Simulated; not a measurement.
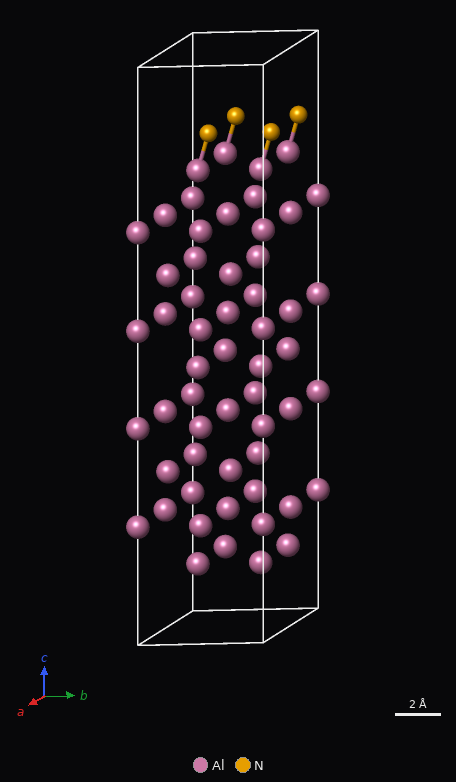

Figure 1. The structure (ball-and-stick view of the 2 × 2 repeat of the cell, with the vacuum cut short, seen slightly off an axis). An atom can appear more than once, as a periodic image.

## Single-point calculation, with input and output: Al$_{9}$N

The run: single-point calculation of Al$_{9}$N (slab, 10 atoms in the cell). Method and program: DFT, PBEsol, dispersion d3bjatm, plane waves, PAW, PAW set soft_1, no spin polarisation.

The structure derives from a Materials Project entry.

**Input file**
```yaml
crystal:
  lattice:
    - [2.8360890834, 0.0, 0.0]
    - [-1.4180445417, 2.4561251936, 0.0]
    - [0.0, 0.0, 34.1378324787]
  atoms:
    - { symbol: Al, position: [0.3333333333, 0.6666666667, 0.1171720554] }
    - { symbol: Al, position: [0.0, 0.0, 0.1854391565] }
    - { symbol: Al, position: [0.6666666667, 0.3333333333, 0.2537062577] }
    - { symbol: Al, position: [0.0, 0.0, 0.3219733588] }
    - { symbol: Al, position: [0.3333333333, 0.6666666667, 0.3896661213] }
    - { symbol: Al, position: [0.0, 0.0, 0.4573304602] }
    - { symbol: Al, position: [0.6666666667, 0.3333333333, 0.5260691494] }
    - { symbol: Al, position: [0.0, 0.0, 0.594177494] }
    - { symbol: Al, position: [0.3333333333, 0.6666666667, 0.6631303406] }
    - { symbol: "N", position: [0.3333333333, 0.8333333333, 0.7143736923] }
basis:
  ecutwfc: "300 eV"
kpoints:
  mp_grid: { grid: [12, 12, 1] }
hamiltonian:
  xc: pbesol
  pseudopotentials: { kind: paw, paw: { folder: soft_1 } }
  dispersion: d3bjatm
scf:
  occupations: { method: gaussian, width: 0.1 }
output:
  forces: true
  eigenvalues: true
efield:
  axis: 3
  dipole_correction: true
  ramp_width: 0.04
```

Launched with:
```bash
dft run input.yaml --threads 1 --pin off --max-ram 3072MiB --backend cpu --events-out ev --progress --plain --runs-dir out
```

**The program's output**
```
Warning: basis.ecutwfc = 300 eV is below the records' recommended 420 eV, and the density's cutoff is lower with it unless basis.ecutrho_ratio is high enough to keep the records' density cutoff: compare with a run at a higher cutoff
Warning: [file] the record states the generating functional pbe (its physics header spells it `PBE`), which answers neither for hamiltonian.xc's functional nor for the pbesol family's — results may be inconsistent (PPs are generated against a specific XC)
Warning: [file] the record states the generating functional pbe (its physics header spells it `PBE`), which answers neither for hamiltonian.xc's functional nor for the pbesol family's — results may be inconsistent (PPs are generated against a specific XC)
Engine: dft, x86_64-unknown-linux-gnu
Pseudopotentials: kind: paw
Pseudopotential: Al, paw, valence charge 3, recommended cutoff 420 eV (normal), [file]
Pseudopotential: N, paw, valence charge 5, recommended cutoff 420 eV (normal), [file]
Functional definition: PBEsol
  exchange = pbesol_x
  correlation = pbesol_c
Crystal: 10 atoms, lattice volume = 237.797 Å³
Basis set: ecut = 300 eV, 2707 PW (Γ), exchange–correlation on 36×36×400 points (8 copies of the dense FFT grid, shifted against one another)
Bands: 26, of which v1, the nominal top of the filled ones, is band 16 counted from 1 (15 counted from 0)
Symmetry: 1 space group operations
Space group: P1 (ITA 1), of the structure as read, at distance tolerance 6.2e-5 Å
k-points: 74 of 144 (time reversal used)
Non-local potential: Al, projectors of the file, l = 0: 2, l = 1: 2, l = 2: 1
Non-local potential: N, projectors of the file, l = 0: 2, l = 1: 2, l = 2: 1
PAW form: soft (Blöchl's): semilocal exchange-correlation on the pseudo side does not see the compensation charge
PAW frozen core: Al, regenerated for the run's functional, and the local potential with it (the file was generated under x = pbe(κ = 0.804, μ = 0.2195149727645171), c = pbe(β = 0.06672455060314922))
PAW frozen core: N, regenerated for the run's functional, and the local potential with it (the file was generated under x = pbe(κ = 0.804, μ = 0.2195149727645171), c = pbe(β = 0.06672455060314922))
PAW one-centre angular grid: Al, 110 points (default); XC on 64 Gauss nodes
PAW one-centre angular grid: N, 110 points (default); XC on 64 Gauss nodes
Initial density: superposition of atomic densities (neutral atoms: chi_scale 0, normalization atom)
Initial wavefunctions: pseudopotential atomic-orbital guess
Functional: x = pbesol(κ = 0.804, μ = 0.12345679012345678), c = pbesol(β = 0.046)
SCF iter   1: F=—  HF=-5099.640446 eV  |F-HF|=—  |Δ(HF+E_count)|=         —  Δρ=6.37e-2  dr2=1.45e2  ethr=3.10e-3  p=0.000 e·Å  D=2.65e-6 V/Å  ΔV_dip=-0.00 eV  dr2_dipole=1.92e2  V_vac-E_F(+/−)=7.51/7.51 eV  ⟨swp⟩=9.4  Hψ=12745  notcnv=0  defer=12
efield: sawtooth ramp at fractional position 0.8958 (placed from the atoms, in the widest stretch of the axis that holds none; the zero of the levels goes with the place), width 0.0400; the density the first Hamiltonian is built on has a dipole p = 0.000 e·Å; the dipole correction subtracts the counter field D = 2.65e-6 V/Å, which shifts the + side's vacuum level by -0.00 eV against the − side's; the planar-averaged density in the ramp window peaks in size at 1.3e-5 e/Å³
preconditioner: auto → LDOS  [metal: Δε(μ)=0.008 eV  Ē_g=7.533 eV  σ=0.100 eV  W_gap=0.05  n_scr=20 (ndim 8)  ℏωp=13.6 eV  f_vac=0.284  D(μ)=4.59/eV (n_scr^D=20)  β→1.0]
SCF iter   2: F=—  HF=-5097.347676 eV  |F-HF|=—  |Δ(HF+E_count)|=    2.29e0  Δρ=1.94e-2  dr2=9.49e0  ethr=3.10e-3  p=-0.213 e·Å  D=-1.62e-1 V/Å  ΔV_dip=5.53 eV  dr2_dipole=1.45e1  V_vac-E_F(+/−)=8.88/3.35 eV  ⟨swp⟩=4.0  Hψ=4639  notcnv=0  defer=252
SCF iter   3: F=—  HF=-5097.337008 eV  |F-HF|=—  |Δ(HF+E_count)|=   1.07e-2  Δρ=4.61e-3  dr2=1.82e-1  ethr=3.10e-3  p=-0.155 e·Å  D=-1.18e-1 V/Å  ΔV_dip=4.02 eV  dr2_dipole=9.28e-2  V_vac-E_F(+/−)=8.40/4.37 eV  ⟨swp⟩=2.7  Hψ=3365  notcnv=0  defer=275
SCF iter   4: F=—  HF=-5097.329070 eV  |F-HF|=—  |Δ(HF+E_count)|=   7.94e-3  Δρ=1.06e-3  dr2=2.50e-2  ethr=5.70e-4  p=-0.163 e·Å  D=-1.24e-1 V/Å  ΔV_dip=4.25 eV  dr2_dipole=2.68e-2  V_vac-E_F(+/−)=8.46/4.21 eV  ⟨swp⟩=2.4  Hψ=2787  notcnv=0  defer=261
SCF iter   5: F=—  HF=-5097.329033 eV  |F-HF|=—  |Δ(HF+E_count)|=   3.72e-5  Δρ=2.36e-4  dr2=2.71e-4  ethr=7.82e-5  p=-0.166 e·Å  D=-1.26e-1 V/Å  ΔV_dip=4.31 eV  dr2_dipole=1.62e-4  V_vac-E_F(+/−)=8.44/4.13 eV  ⟨swp⟩=1.6  Hψ=2168  notcnv=0  defer=261
SCF iter   6: F=—  HF=-5097.329122 eV  |F-HF|=—  |Δ(HF+E_count)|=   8.95e-5  Δρ=1.03e-4  dr2=4.94e-5  ethr=8.45e-7  p=-0.167 e·Å  D=-1.27e-1 V/Å  ΔV_dip=4.34 eV  dr2_dipole=3.82e-5  V_vac-E_F(+/−)=8.44/4.10 eV  ⟨swp⟩=2.8  Hψ=3313  notcnv=0  defer=261
SCF iter   7: F=—  HF=-5097.328980 eV  |F-HF|=—  |Δ(HF+E_count)|=   1.42e-4  Δρ=2.58e-5  dr2=8.05e-6  ethr=1.54e-7  p=-0.167 e·Å  D=-1.27e-1 V/Å  ΔV_dip=4.35 eV  dr2_dipole=1.68e-7  V_vac-E_F(+/−)=8.45/4.09 eV  ⟨swp⟩=2.5  Hψ=3111  notcnv=0  defer=261
SCF iter   8: F=—  HF=-5097.328981 eV  |F-HF|=—  |Δ(HF+E_count)|=   1.32e-6  Δρ=8.88e-6  dr2=6.08e-7  ethr=2.52e-8  p=-0.168 e·Å  D=-1.28e-1 V/Å  ΔV_dip=4.36 eV  dr2_dipole=6.39e-9  V_vac-E_F(+/−)=8.45/4.09 eV  ⟨swp⟩=1.9  Hψ=2496  notcnv=0  defer=261
SCF iter   9: F=-5097.328981 eV  HF=-5097.328981 eV  |F-HF|=1.94e-8  |Δ(HF+E_count)|=   2.08e-7  Δρ=2.34e-6  dr2=3.12e-8  ethr=3.13e-10  p=-0.168 e·Å  D=-1.28e-1 V/Å  ΔV_dip=4.36 eV  dr2_dipole=6.99e-9  V_vac-E_F(+/−)=8.45/4.09 eV  ⟨swp⟩=20.8  Hψ=14024  notcnv=0
SCF 1 converged in 9 iterations: F = -5097.328981 eV  dr2 = 3.12e-8
  greatest PAW one-centre occupation: 0.850 electrons in one spin orbital (limit 2), on the N atom at site 9 (counted from 0), in its partial waves of l = 0
```

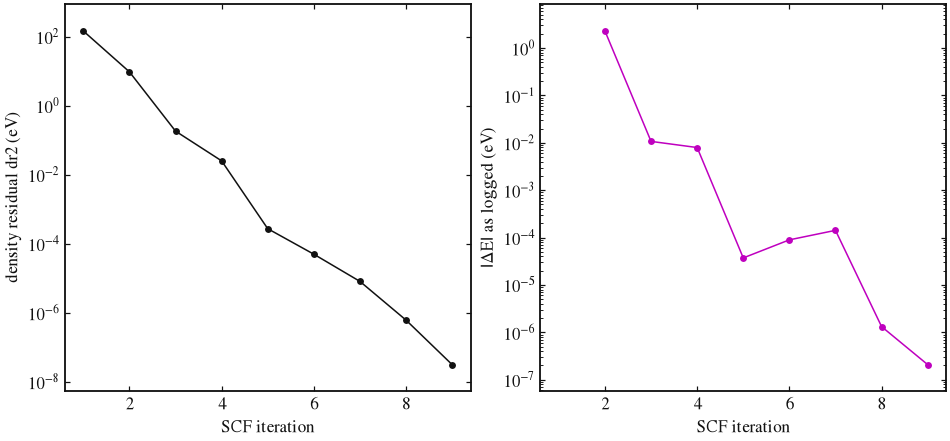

Figure 2. Convergence of the self-consistent field: density residual dr2 and size of the energy change against the SCF iteration. The residual falls at every step.

```
SCF converged after 9 iterations
Free energy (F): -5097.328981 eV
Harris-Foulkes:  -5097.328981 eV  (|F-HF|=1.94e-8)
Internal energy: -5097.305124 eV  (E = F + TS)
E sigma→0 (E₀):  -5097.317053 eV
Entropy (-TS):   -0.023857 eV (-2.386 meV/atom)
Fermi energy:    2.874659 eV
Dipole field:    D = -0.127743 V/Å  (p = -0.167873 e·Å, saw-weighted, corrected)
Work function:   Φ+ = 8.4476 eV   Φ− = 4.0867 eV
Levels:          The Fermi level and band energies are counted from a zero that moves with the ramp; work functions are not
--- Per-component energies (eV) ---
  E_band       = -55.126218
  E_kinetic    = 320.570569
  E_local      = -7328.813717  (includes V_loc(G=0)·N_el)
  E_nonlocal   = 128.162444
  E_hartree    = 3602.291097
  E_xc         = -391.712243
  E_vxc        = -333.829002  (∫ρ·V_xc dr)
  E_paw        = -4231.854534  (= ΣΔE_a)
  E_vpaw       = -49.275146  (= ΣTr[D̂ρ^β])
  E_aug_tail   = 0.003460  (compensation charges beyond the density's cutoff)
  E_efield     = 0.010722  (sawtooth field / dipole correction)
  E_vefield    = 3.480173  (∫n·V_field dr)
  E_ewald      = 2806.381609
  E_disp       = -2.544882  (pairwise vdW)
  E_core_change = 0.200350  (= ΣΔE_core)
  E_smearing   = -0.023857  (= −TS)
  E_closure    = -0.000000  (closes the sum)
  Σ components = -5097.328981   (vs F -5097.328981, Δ=0.00e0)
--- Forces (eV/Å), atoms counted from 1 ---
  atom   1  Al     0.00003303    -0.00046242     0.03510876
  atom   2  Al    -0.00117617    -0.00048424     0.14145835
  atom   3  Al     0.00010026    -0.00201996    -0.04948061
  atom   4  Al     0.00512236    -0.00091838    -0.00489274
  atom   5  Al    -0.00370148     0.00445883    -0.02606110
  atom   6  Al    -0.00001284    -0.00176540     0.05533064
  atom   7  Al    -0.00039818     0.01050389    -0.00963135
  atom   8  Al    -0.04403108     0.01771739     0.19768751
  atom   9  Al     0.35231878    -0.60948277    -0.35181710
  atom  10  N     -0.30824594     0.58244120     0.01234578
  max |Σ_I F_I| component: 4.81e-5 eV/Å
--- Band table (eV; the first three rows and the last of 74) ---
  k-point 0: bands = ["-11.1933", "-8.2928", "-8.0095", "-7.6157", "-7.0421", "-6.3187", "-5.4806", "-4.4843", "-3.3889", "-2.1274", "-0.9701", "0.3213", "1.5351", "2.8691", "4.1057", "4.1841", "4.4097", "5.8437", "6.9824", "8.0344", "9.2212", "10.4397", "11.1073", "11.9740", "12.8263", "13.7858"]
  k-point 1: bands = ["-11.1027", "-8.1227", "-7.8399", "-7.4470", "-6.8744", "-6.1527", "-5.3159", "-4.3209", "-3.2280", "-1.9677", "-0.8221", "0.4614", "1.6626", "2.9619", "3.7809", "4.1093", "4.5732", "6.0029", "7.1426", "8.1816", "9.3577", "10.5239", "11.1381", "11.2155", "11.4377", "11.7150"]
  k-point 2: bands = ["-10.8434", "-7.6137", "-7.3326", "-6.9424", "-6.3730", "-5.6561", "-4.8240", "-3.8344", "-2.7487", "-1.4947", "-0.3860", "0.8666", "1.9897", "2.7515", "3.5756", "3.9472", "4.9787", "6.3906", "7.5522", "7.9982", "8.2094", "8.5284", "8.7132", "9.2417", "9.6233", "9.9732"]
  k-point 73: bands = ["-9.5112", "-2.3558", "-2.2614", "-2.1030", "-2.0105", "-1.7884", "-1.6743", "-1.3834", "-1.2449", "-0.9581", "-0.1901", "-0.1613", "0.3712", "0.5258", "0.9832", "1.6540", "1.9602", "2.6025", "2.8958", "3.2808", "3.9614", "4.0375", "5.0877", "5.2947", "6.4833", "6.6588"]
```

**Summary**

```json
{"quantity": "outcome", "value": "converged"}
{"quantity": "electrons treated", "value": "32"}
{"quantity": "free energy", "value": "−5097.3290 eV"}
{"quantity": "Fermi energy", "value": "2.875 eV"}
{"quantity": "gap on the k-point mesh", "value": "none (metallic)"}
{"quantity": "largest force (length of the vector)", "value": "0.787 eV/Å"}
{"quantity": "hardware", "value": "1 thread of Intel Xeon @ 2.50GHz (Skylake/Cascade Lake), 32 GiB of memory available, shared host"}
{"quantity": "wall time", "value": "30 s"}
{"quantity": "peak memory", "value": "0.54 GiB"}
```

**Remarks**

Settings chosen away from the usual ones: hamiltonian.dispersion set to d3bjatm; basis.ecutwfc set to 300 eV (from 420). These settings are looser than, or depart from, a standard set-up, so the numbers are not reference values for this system. Warnings of the run: the cutoff is below the recommended one; the PAW datasets were made with another functional.
